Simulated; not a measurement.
# AlH3 (triplet): correlated methods under varied settings at scale of all distances = 1.968

Aim: run AlH3 (triplet) at one geometry under a spread of methods and options, and see what each costs and gives.

The runs use an electronic-structure code, Gaussian basis; the settings change from run to run.

19 further runs of the same task are left out: 14 that didn't finish, 5 set aside as unsound or not needed.

## (1) What is computed

The geometry derives from a PBE0/def2-TZVP stationary point (not a proven minimum). All distances are scaled together.

4 atoms, charge 0, spin multiplicity 3.

Atoms are counted from 1 here; the program's logs count them from 0.

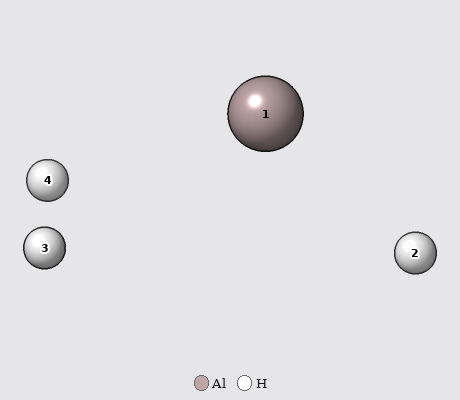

The geometry (aluminium light grey, hydrogen white); atoms are numbered from 1 in the order of the file.

Geometry (Å):

```
Al    0.00000    0.14644   -0.18821
H     0.00000   -2.70090   -1.48384
H     0.82784   -0.60963    3.26096
H    -0.82784   -0.60963    3.26096
```

## (2) MRCISD+Q(relaxed)(6,7)/def2-mTZVP

The input, in.yaml:

```yaml
crystal:
  periodic: [false, false, false]
  atoms:
    - {symbol: Al, position_ang: [0.000000, 0.146444, -0.188206]}
    - {symbol: H, position_ang: [0.000000, -2.700901, -1.483837]}
    - {symbol: H, position_ang: [0.827839, -0.609634, 3.260958]}
    - {symbol: H, position_ang: [-0.827839, -0.609634, 3.260958]}
basis:
  gaussian: {orbitals: def2-mTZVP}
magnetization: {spin_polarized: false, initial_magnetization: 2}
correlation: {method: fic_mrcisd_q_relaxed, electrons: outside_noble_gas, active_space: {window: {electrons: 6, orbitals: 7}}}
scf: {lower_state_search: full}
```

Launch:

```sh
$ dft run in.yaml --threads 1 --pin off --events-out ev --progress --plain --max-ram 2393MiB
```

Standard output (excerpt; [...] marks lines left out):

```text
Functional definition: HF
  name "HF"
  cite "Fock, Z. Phys. 61, 126 (1930) doi:10.1007/BF01340294"
  parent pbe
[...]
303 factors; integrals over basis functions are off by at most 3.2e-4 eV
[...]
mean field -6621.74391529 eV, -243.3446005076 hartree, gradient 2.5e-6 eV, S^2 2.000000; 18 other end points of the search recorded, 0 dependent functions left out
reference -6621.74391529 eV, -243.3446005076 hartree; 9, 7 occupied and 22, 24 virtual orbitals, 303 factors
state -6624.18130530 eV, -243.4341729384 hartree
contracted CI cycle   1: correlation -0.00000000 eV, -0.0000000000 hartree, residual 4.27e0 eV
contracted CI cycle   2: correlation -0.48703683 eV, -0.0178982734 hartree, residual 1.01e0 eV
contracted CI cycle   3: correlation -0.51302507 eV, -0.0188533237 hartree, residual 3.96e-1 eV
contracted CI cycle   4: correlation -0.51755349 eV, -0.0190197398 hartree, residual 1.65e-1 eV
contracted CI cycle   5: correlation -0.51867159 eV, -0.0190608292 hartree, residual 1.06e-1 eV
contracted CI cycle   6: correlation -0.51940119 eV, -0.0190876418 hartree, residual 9.23e-2 eV
contracted CI cycle   7: correlation -0.51979455 eV, -0.0191020973 hartree, residual 6.56e-2 eV
contracted CI cycle   8: correlation -0.51996864 eV, -0.0191084952 hartree, residual 3.61e-2 eV
contracted CI cycle   9: correlation -0.52000875 eV, -0.0191099692 hartree, residual 1.65e-2 eV
contracted CI cycle  10: correlation -0.52002077 eV, -0.0191104108 hartree, residual 9.57e-3 eV
contracted CI cycle  11: correlation -0.52002484 eV, -0.0191105603 hartree, residual 5.62e-3 eV
contracted CI cycle  12: correlation -0.52002615 eV, -0.0191106084 hartree, residual 3.56e-3 eV
contracted CI cycle  13: correlation -0.52002668 eV, -0.0191106280 hartree, residual 2.35e-3 eV
contracted CI cycle  14: correlation -0.52002693 eV, -0.0191106372 hartree, residual 1.81e-3 eV
contracted CI cycle  15: correlation -0.52002710 eV, -0.0191106433 hartree, residual 1.40e-3 eV
contracted CI cycle  16: correlation -0.52002717 eV, -0.0191106460 hartree, residual 9.16e-4 eV
state -6624.18130530 eV, -243.4341729384 hartree; corrected -6624.71125382 eV, -243.4536481873 hartree
Total energy: -6624.71125382 eV, -243.4536481873 hartree
```

It took 3.2 s on 1 thread of Arm Neoverse V1, shared host.

From the report: 600 determinants; active occupations 1.91, 1.74, 1.00, 1.00, 0.26, 0.04, 0.04.

## (3) CCSD(T)/6-31G

The input, in.yaml:

```yaml
crystal:
  periodic: [false, false, false]
  atoms:
    - {symbol: Al, position_ang: [0.000000, 0.146444, -0.188206]}
    - {symbol: H, position_ang: [0.000000, -2.700901, -1.483837]}
    - {symbol: H, position_ang: [0.827839, -0.609634, 3.260958]}
    - {symbol: H, position_ang: [-0.827839, -0.609634, 3.260958]}
basis:
  gaussian: {orbitals: 6-31G}
magnetization: {spin_polarized: true, initial_magnetization: 2}
hamiltonian: {xc: {name: r2SCAN}}
correlation: {method: ccsd_t, electrons: all}
```

Launched as before.

Standard output (excerpt; [...] marks lines left out):

```text
Functional definition: r2SCAN
  name "r2SCAN"
  cite "Furness, Kaplan, Ning, Perdew & Sun, J. Phys. Chem. Lett. 11, 8208 (2020) doi:10.1021/acs.jpclett.0c02405"
  cite "Furness, Kaplan, Ning, Perdew & Sun, J. Phys. Chem. Lett. 11, 9248 (2020) doi:10.1021/acs.jpclett.0c03077"
  parent r2scan
[...]
237 factors; integrals over basis functions are off by at most 2.9e-4 eV
[...]
mean field -6635.62027174 eV, -243.8545472016 hartree, gradient 3.8e-6 eV, S^2 2.268314; 17 other end points of the search recorded, 0 dependent functions left out
reference -6621.47311605 eV, -243.3346488191 hartree; 9, 7 occupied and 10, 12 virtual orbitals, 237 factors
second order -1.09686166 eV of doubles, -0.25999338 eV of singles
cycle   1  -1.75271280 eV  change   -3.9e-1 eV  update   9.1e-2
[...]
cycle  26  -2.42569819 eV  change   -4.3e-6 eV  update   1.2e-5
perturbative correction -0.02128023 eV, -0.0007820341 hartree
Total energy: -6623.92009447 eV, -243.4245736176 hartree
```

It took 12 s on 1 thread of Arm Neoverse V1, shared host.

From the report: ⟨S²⟩ of the determinant 2.268 (pure triplet: 2.00); correlation -2.4470 eV; T1 0.067; largest double amplitude 0.27. The orbitals are Kohn-Sham ones, so correlation energy and T1 don't compare with those on Hartree-Fock orbitals.

## (4) CCSDT/cc-pVDZ

in.yaml, as its differences from that of step 3:

```diff
@@ -8,5 +8,5 @@
 basis:
-  gaussian: {orbitals: 6-31G}
+  gaussian: {orbitals: cc-pVDZ}
 magnetization: {spin_polarized: true, initial_magnetization: 2}
-hamiltonian: {xc: {name: r2SCAN}}
-correlation: {method: ccsd_t, electrons: all}
+hamiltonian: {xc: {name: B3LYP}}
+correlation: {method: ccsdt, electrons: all}
```

The command is unchanged.

Standard output (excerpt; [...] marks lines left out):

```text
Functional definition: B3LYP
  name "B3LYP"
  cite "Stephens, Devlin, Chabalowski & Frisch, J. Phys. Chem. 98, 11623 (1994) doi:10.1021/j100096a001"
  cite "Becke, Phys. Rev. A 38, 3098 (1988) doi:10.1103/PhysRevA.38.3098"
  cite "Lee, Yang & Parr, Phys. Rev. B 37, 785 (1988) doi:10.1103/PhysRevB.37.785"
  cite "Vosko, Wilk & Nusair, Can. J. Phys. 58, 1200 (1980) doi:10.1139/p80-159"
[...]
570 factors; integrals over basis functions are off by at most 1.9e-7 eV
[...]
mean field -6637.89202754 eV, -243.9380326871 hartree, gradient 5.1e-6 eV, S^2 2.065399; 16 other end points of the search recorded, 0 dependent functions left out
reference -6621.61275063 eV, -243.3397802952 hartree; 9, 7 occupied and 24, 26 virtual orbitals, 570 factors
second order -2.05206901 eV of doubles, -0.24797382 eV of singles
cycle   1  -2.79355922 eV  change   -5.6e-1 eV  update   1.1e-1
[...]
cycle  39  -3.56253188 eV  change    1.3e-7 eV  update   1.7e-6
WARN: these amplitudes may be one of several solutions (largest doubles amplitude 0.20, level shift 0.50 eV)
Total energy: -6625.17528251 eV, -243.4707009270 hartree
```

It took 74 s on 1 thread of Arm Neoverse V1, shared host; peak memory 0.33 GiB.

From the report: ⟨S²⟩ of the determinant 2.065 (pure triplet: 2.00); correlation -3.5625 eV; T1 0.071; largest double amplitude 0.20. The orbitals are Kohn-Sham ones, so correlation energy and T1 don't compare with those on Hartree-Fock orbitals. The report flags that the cluster equations may have other roots.

## (5) The runs in one table

 † marks a result that the program doubts.

| level | correlated | functions | energy (eV) | time |
| --- | --- | --- | --- | --- |
| MRCISD+Q(relaxed)(6,7)/def2-mTZVP | outside noble gas | 31 | -6624.7113 | 3.2 s |
| CCSD(T)/6-31G (on r2SCAN orbitals) | all | 19 | -6623.9201 | 12 s |
| CCSDT/cc-pVDZ (on B3LYP orbitals) † | all | 33 | -6625.1753 | 74 s |

## (6) Outcome

| quantity | value |
| --- | --- |
| runs | 3 |
| quickest | MRCISD+Q(relaxed)(6,7)/def2-mTZVP, 3.2 s |
| slowest | CCSDT/cc-pVDZ (on B3LYP orbitals) †, 74 s |

In words: Total energies in different bases, with other cores or another treatment of relativity can't be set against each other. CCSDT/cc-pVDZ (on B3LYP orbitals) † took 23 times as long as MRCISD+Q(relaxed)(6,7)/def2-mTZVP; the jobs differ in more than the method.
